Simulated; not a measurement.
# AlN (F-43m): F_N, q = −1, part 2 of 2

Aim: the structure, spin and electronic states of F_N in AlN (F-43m) with charge −1. The model is a cell of 54 host atoms with 1 N taken out and 1 F put in.

Plane-wave PAW DFT, r2SCAN; relaxation and single points of a defect supercell at fixed charge in a uniform background.

So far: Set-up; Geometry, r2SCAN.

### Step 2. Geometry, r2SCAN (continued)

Level of this step: plane-wave PAW DFT, r2SCAN; relaxation of all atoms of a defect supercell at fixed charge in a uniform background; PAW set soft_1.

Relaxation path:

```
step  energy less that of the first step (eV)  largest force component (eV/Å)
   1                                   0.0000                          2.6396
   2                                  -1.4097                          1.4267
   3                                  -2.5102                          1.6184
   4                                  -2.9218                          1.3304
   5                                  -3.0967                          0.5392
   6                                  -3.1960                          0.4393
   7                                  -3.2967                          0.6375
   8                                  -3.4115                          0.4496
   9                                  -3.4795                          0.4831
  10                                  -3.5628                          0.4901
  11                                  -3.6135                          0.4210
  12                                  -3.6527                          0.4454
  13                                  -3.7196                          0.3777
  14                                  -3.7846                          0.3239
  15                                  -3.8310                          0.3446
  16                                  -3.7900                          0.7208
  17                                  -3.8805                          0.1744
  18                                  -3.8743                          0.2161
  19                                  -3.8933                          0.0544
  20                                  -3.8941                          0.0458
  21                                  -3.8947                          0.0134
```

Relaxation steps 16, 18 were tried and not accepted.

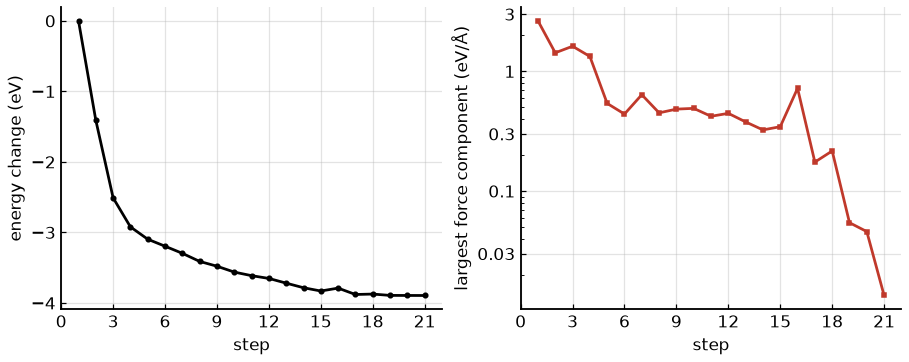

Energy and largest force along the relaxation.

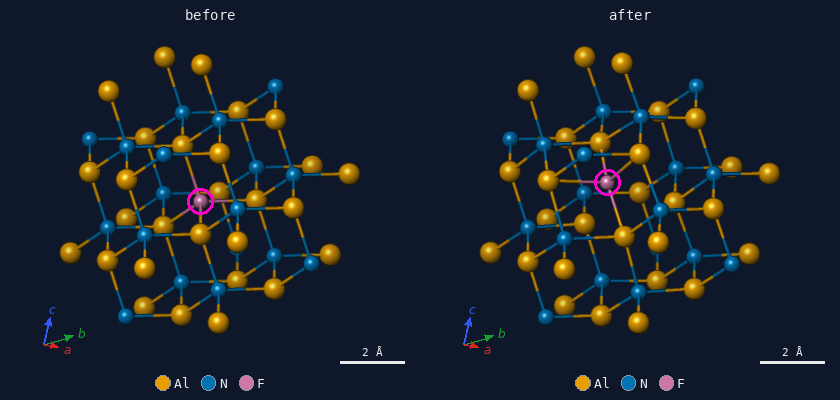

Before and after: the atoms that start within 5 Å of the centre. F28, which moves most, is ringed if it is among them.

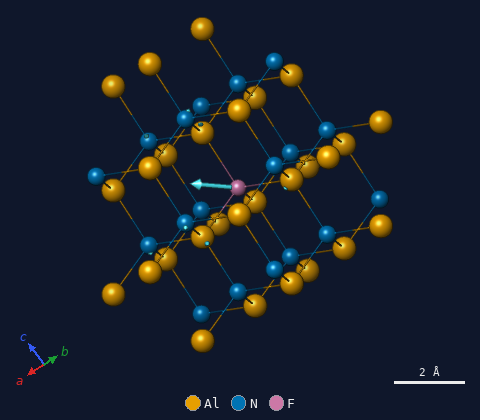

Displacements in the relaxation from the typed sites near the centre, scaled, the mean shift taken out; the longest in the cell stands for 1.72 Å.

The atoms that moved most (Å, from the sites as typed, ahead of the random displacement, the mean shift of all atoms taken out):

```
atom      dx      dy      dz  length
 F28   0.021   1.723   0.021   1.723
Al45  -0.009  -0.031   0.147   0.150
 N46  -0.008   0.030   0.135   0.139
 N30   0.124  -0.027  -0.039   0.133
Al29   0.042   0.003  -0.119   0.127
Al33  -0.111   0.051   0.020   0.124
 N40  -0.103  -0.040   0.045   0.119
 N24   0.010   0.006  -0.114   0.114
```

The largest force component ends at 0.0134 eV/Å, within the tolerance of 0.02 eV/Å. The energy fell by 3.89 eV, counted from the randomly displaced start.

Neighbours of F28 at the end:

```
atom  distance (Å)
Al29         1.776
Al45         1.783
Al47         2.084
Al41         2.133
 N30         2.329
 N40         2.347
 N46         2.351
 N24         2.366
```

### Step 3. Levels and charges at this geometry

Defect states can disperse in a cell of this size, so the energy is taken again at a 2×2×2 shifted mesh, on the relaxed structure. This run also reports how far each state near the gap is spread, and the spin density at the nuclei.

The sampling is now a 2×2×2 shifted mesh.

Input file qm1_M1.point/input.yaml:

```yaml
crystal:
  checkpoint: "../qm1_M1.relax.run"
  host: checkpoint
total_charge: -1
basis:
  ecutwfc: 500
  xc_grid: 2
hamiltonian:
  xc: r2scan
  pseudopotentials: { kind: paw, paw: { folder: soft_1 } }
kpoints:
  mp_grid: { grid: [2, 2, 2], shift: [0.5, 0.5, 0.5] }
magnetization:
  spin_polarized: true
  initial_magnetization: 1
  spin_locking: { lock_magnetization: hard }
scf:
  occupations: { method: fermi_dirac, width: 0.01 }
  max_iter: 80
output:
  forces: true
  eigenvalues: true
  charged_corrections:
    epsilon: 4.64
    static_epsilon: 8.51
    defect_position: [0.416667, 0.416667, 0.416667]
  eigenstates: { localisation: true }
  populations: true
  efg: {}
checkpoint:
  read: "../qm1_M1.relax.run"
  write: "../qm1_M1.point.run"
  compress: false
  write_wavefunctions: false
  write_every: 100000
```

Launch:

```
$ dft run input.yaml --threads 4 --pin off --max-ram 7536MiB --backend cpu --events-out ev --progress --plain --runs-dir out
```

Numbers of over 12 decimals in the logs are rounded to 6 here.

Output:

```text
[...]
crystal.checkpoint: the structure is that of <dir>, a `relax` run, at its step 21: its result, under r2scan at a charge of -1 e; 54 atoms read, 0 with a starting moment; crystal.structure_sha256 for this input is
[...]
Crystal: 54 atoms, lattice volume = 563.102 Å³
Basis set: ecut = 500 eV, 14331 PW (Γ), exchange–correlation on 144×144×144 points (8 copies of the dense FFT grid, shifted against one another)
Bands: 164, of which v1, the nominal top of the filled ones, is band 110 counted from 1 (109 counted from 0)
Symmetry: 1 space group operations
[...]
k-points: 4 of 8 (time reversal used)
[...]
Stability of the state it starts from, as read at its close in the collinear treatment: not read, because the mixer in use, unlike msr1, does not test its closes by its own steps (another_mixer); its run was given moments
Starting moments: Σ|m| = 1 μB on 54 of 54 sites; this step starts from the density that it was given
[...]
SCF iter  11: F=-25476.590616 eV  HF=-25476.590616 eV  |F-HF|=1.99e-9  |Δ(HF+E_count)|=   2.01e-8  Δρ=8.47e-7 (↑8.47e-7 ↓8.27e-7)  dr2=1.20e-8  dr2_τ=1.08e-10  dr2_m=2.57e-10  M=1.000 μB ∫|m|=1.240 μB  ethr=2.51e-11  ⟨swp⟩=3.6  Hψ=3075  notcnv=0
SCF 1 converged in 11 iterations: F = -25476.590616 eV  dr2 = 1.20e-8
[...]
this state was not tested for a lower state beside it, because the mixer in use, unlike msr1, does not test its closes by its own steps (another_mixer; see scf.mixing.algorithm and scf.lower_state_search)
SCF converged after 11 iterations
Magnetization: 1.0000 μB (110.0000 up, 109.0000 down)
Absolute magnetization: 1.2465 μB (∫|ρ↑−ρ↓|, with the PAW one-centre terms)
[...]
Per-site moments (μB) at R_I (Å): [(0.000224924, 0.778565), (0.000289295, 0.773652), (-0.000113558, 0.765681), [... 51 left out ...]
Free energy (F): -25476.590616 eV
[...]
Internal energy: -25476.590616 eV  (E = F + TS)
E sigma→0 (E₀):  -25476.590616 eV
Fermi energy:    10.634575 (↑ 10.634576, ↓ 9.617114) eV
[...]
--- Forces (eV/Å), atoms counted from 1 ---
  atom   1  Al     0.04781217     0.04101691     0.04353798
  atom   2  N     -0.02885674    -0.00536493    -0.04002740
  [... 7 atoms left out ...]
  atom  10  N     -0.06992550    -0.05491286    -0.03268977
  [... 5 atoms left out ...]
  atom  16  N     -0.01758441    -0.06526070     0.06875554
  [... 5 atoms left out ...]
  atom  22  N     -0.00348944    -0.04905361     0.00994923
  [... 3 atoms left out ...]
  atom  26  N     -0.03815668    -0.03195277    -0.06225336
  atom  27  Al     0.17967023     0.04866666     0.13403274
  atom  28  F     -0.07572269    -0.05495354    -0.01428888
  atom  29  Al     0.03876865    -0.10892414    -0.01020553
  [... 3 atoms left out ...]
  atom  33  Al    -0.04243140    -0.07997824    -0.21972385
  atom  34  N     -0.14701336    -0.00379650    -0.03870755
  [... 10 atoms left out ...]
  atom  45  Al    -0.10155671     0.01243959    -0.06351706
  [... 9 atoms left out ...]
  max |Σ_I F_I| component: 1.66e-2 eV/Å
--- PAW observables at the nuclei: V_zz in 10²¹ V/m², potentials from the cell's mean, atoms counted from 1 ---
  [... 18 lines on atoms farther from the defect left out ...]
  atom  10  N  V_zz =    -0.696609   η = 0.0361   by run symmetry: allowed
            electrostatic potential = -516.748436 V   contact ρ = 1411.129079 e/Å³   contact ρ_s (e/Å³): all electrons +0.276117, valence +0.302092
  [... 10 lines on atoms farther from the defect left out ...]
  atom  16  N  V_zz =    +0.529817   η = 0.1691   by run symmetry: allowed
[...]
atom  22  N  V_zz =    +0.580643   η = 0.5186   by run symmetry: allowed
[...]
atom  26  N  V_zz =    +0.370420   η = 0.3051   by run symmetry: allowed
[...]
atom  27  Al V_zz =    +0.829669   η = 0.8857   by run symmetry: allowed
[...]
atom  28  F  V_zz =    -4.955911   η = 0.5246   by run symmetry: allowed
[...]
atom  29  Al V_zz =    +3.368373   η = 0.5808   by run symmetry: allowed
[...]
atom  33  Al V_zz =    +0.983447   η = 0.6299   by run symmetry: allowed
[...]
atom  34  N  V_zz =    +0.585344   η = 0.6355   by run symmetry: allowed
[...]
atom  45  Al V_zz =    +2.902920   η = 0.7393   by run symmetry: allowed
[...]
--- Charged-cell corrections in eV (Makov–Payne, q = -1.000 e, ε = 4.640 of the electrons, 8.510 with the ions) ---
[...]
E_corr1          = +0.542727  (monopole, q²α_M/2εL)
  F Makov-Payne    = n/a  (the rows are of the electrons' constant alone; dft place-levels tells what screens the charge)
[...]
--- Band table (eV; the first three rows and the last of 8) ---
[...]
[... further k-points left out ...]
--- Löwdin populations: 54 sites ---
  site symbol       q [e]    m [muB]
     0     Al      1.8928     0.0012
     1      N      6.0613     0.0007
  [... 7 atoms left out ...]
     9      N      6.0629     0.0307
  [... 5 atoms left out ...]
    15      N      6.0376    -0.0039
  [... 5 atoms left out ...]
    21      N      6.0437     0.0238
  [... 3 atoms left out ...]
    25      N      6.0425    -0.0083
    26     Al      2.2513     0.1047
    27      F      7.4528     0.0076
    28     Al      2.0071     0.1606
  [... 3 atoms left out ...]
    32     Al      2.2662     0.1109
    33      N      6.0451     0.0316
  [... 10 atoms left out ...]
    44     Al      2.0401     0.1816
  [... 9 atoms left out ...]
  spilling = 0.008296 (of n_electrons = 219.000000)
```

Wall time 94 s (4 threads of Arm Neoverse V2, shared host); peak memory 3 GiB; 6 min of CPU time.

Under r2SCAN at a 2×2×2 shifted mesh the largest force component on this structure is 0.22 eV/Å, so it isn't at rest in these settings.

From eigenstates.tsv, first k-point; energies on the run's zero. The participation number counts the atoms that a state is spread over, of 54; bands count from 0.

```
spin  band  energy (eV)  occupation  participation  largest share on  share
down   103        6.397        1.00           26.3               N24   0.08
down   104        6.451        1.00           26.4               N40   0.08
down   105        6.491        1.00           27.2               N40   0.08
down   106        6.647        1.00           25.8               N40   0.08
down   107        6.693        1.00           26.9               N40   0.07
down   108        7.919        1.00            9.4              Al33   0.20
down   109       11.465        0.00           22.3              Al33   0.13
down   110       11.727        0.00           22.4              Al45   0.11
down   111       11.867        0.00           42.5              Al27   0.07
down   112       11.914        0.00           47.4              Al27   0.03
down   113       11.983        0.00           42.2              Al45   0.06
  up   104        6.435        1.00           25.7               N40   0.09
  up   105        6.479        1.00           27.3               N40   0.08
  up   106        6.634        1.00           25.7               N40   0.07
  up   107        6.682        1.00           26.4               N30   0.08
  up   108        7.602        1.00           11.3              Al33   0.18
  up   109       10.294        1.00           13.7              Al45   0.13
  up   110       11.522        0.00           26.3              Al27   0.11
  up   111       11.674        0.00           25.2              Al29   0.11
  up   112       11.885        0.00           43.6              Al27   0.05
  up   113       11.925        0.00           47.1              Al11   0.03
  up   114       12.334        0.00           43.2              Al33   0.06
```

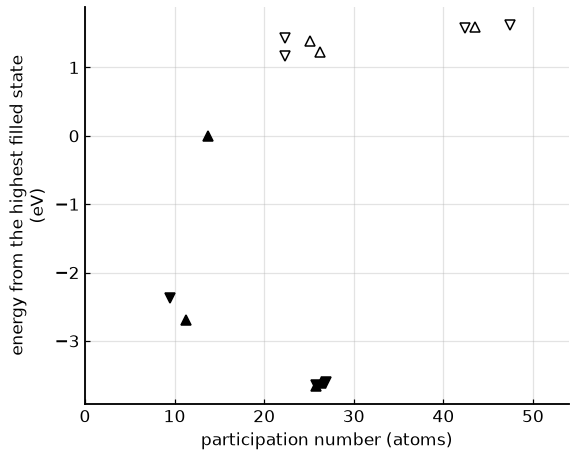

States next to the filling edge at the first k-point: energy against spread. Filled marks are occupied, open marks empty; triangles up and down are the spins.

Under r2SCAN at the first k-point of a 2×2×2 shifted mesh, the highest filled state is spin up, spread over 14 of 54 atoms, and the lowest empty one, 1.17 eV above it, is spin down, spread over 22 of 54 atoms.

Valence electrons by atom (Löwdin), nearest atoms first, with the excess over far atoms of the same element, which can also hold differences between inequivalent host sites (the log counts sites from 0):

```
atom  distance from the centre (Å)  electrons  excess
 F28                          1.73      7.453       -
Al33                          1.81      2.266   0.366
Al27                          1.83      2.251   0.351
Al45                          1.97      2.040   0.140
Al29                          1.99      2.007   0.107
 N16                          3.05      6.038  -0.020
 N26                          3.06      6.042  -0.015
 N22                          3.09      6.044  -0.013
```

The atoms' spheres hold 0.28 of the 1 μB, none over 0.04 μB.

Isotropic hyperfine couplings from the contact spin densities (Fermi contact term with core polarisation, no dipolar part), the largest:

```
atom  isotope  distance from the centre (Å)  contact spin density (e/Å³)  A (MHz)
Al45     27Al                          1.97                        0.958    165.4
Al29     27Al                          1.99                        0.795    137.3
Al27     27Al                          1.83                        0.583    100.7
Al33     27Al                          1.81                        0.371     64.0
 F28      19F                          1.73                       0.0424     26.5
 Al7     27Al                          4.75                        0.123     21.3
 N44      14N                          3.16                        0.428     20.5
 N12      14N                          3.13                        0.367     17.6
Al21     27Al                          4.76                       0.0973     16.8
 N34      14N                          3.10                        0.338     16.2
```

From the caveats of place-levels on the r2SCAN run of this state at a 2×2×2 shifted mesh, each cut to its opening words:

- charge −1 (1 μB): its alignment with the host at atomic sites is doubtful: the mean over the far sites moves by +0.0986 eV from their farther parts to their nearer, more than [...]
- charge −1 (1 μB): flagged: stability check not made

### Step 4. Summary of results

| Quantity | Value |
| --- | --- |
| charge | −1 |
| total moment | 1.00 μB, locked in the input |
| energy gained in the first finished relaxation of this state as set up | 3.89 eV, from the randomly displaced start |
| largest displacement from the ideal sites | 1.72 Å |
| neighbours of F28 | Al 1.78, Al 1.78, Al 2.08, Al 2.13, N 2.33, N 2.35, N 2.35, N 2.37 Å |
| move of F28 off its site | 1.72 Å |
| highest filled state at the first k-point | spin up, spread over 14 of 54 atoms |
| lowest empty state at the first k-point | 1.17 eV above it, spin down, spread over 22 of 54 atoms |

At charge −1 the cell relaxes by 3.89 eV from its start (a figure that depends in part on that start) in its first finished relaxation; after the last one (r2SCAN) atoms stand up to 1.72 Å from the ideal sites; at the first k-point the highest filled state is spread over 14 of 54 atoms and the lowest empty one lies 1.17 eV above it. place-levels (r2SCAN) holds charge −1 at 1 μB, and puts (0/−1) at 4.44 eV above the valence top, with a gap of 3.92 eV. The energy fell by 3.895 eV from the randomly displaced start; against the sites as typed, F28 ends farthest off, by 1.72 Å, once the mean shift is taken out. F28 ends 1.73 Å from where it was put, so the defect's name tells the start alone. Against a neutral run at the same places, place-levels reads the difference in charge as narrow (1.25 Å where it is widest against the cell, wide from 1.31 Å); the carrier so read can be that of either run. Keep in mind: r2SCAN makes the gap too small and tends to spread out bound carriers; force components of up to 0.22 eV/Å remain in a run at the final settings.

[Logs are printed without paths, hosts, clocks, repeated set-up lines and the standing remarks that a program may print on its own settings, such as how far it seeks lower states.]

[Hosts, paths, dates, database ids (printed as entryN), source tags and the programs' standing remarks are cut or masked in the printed files.]

[A defect's name tells the site on which it was built; relaxed atoms can leave that site.]

[For some hosts the program warned that the k-mesh of the response run may be too coarse for force constants and the static dielectric constant; such warnings are not shown here.]
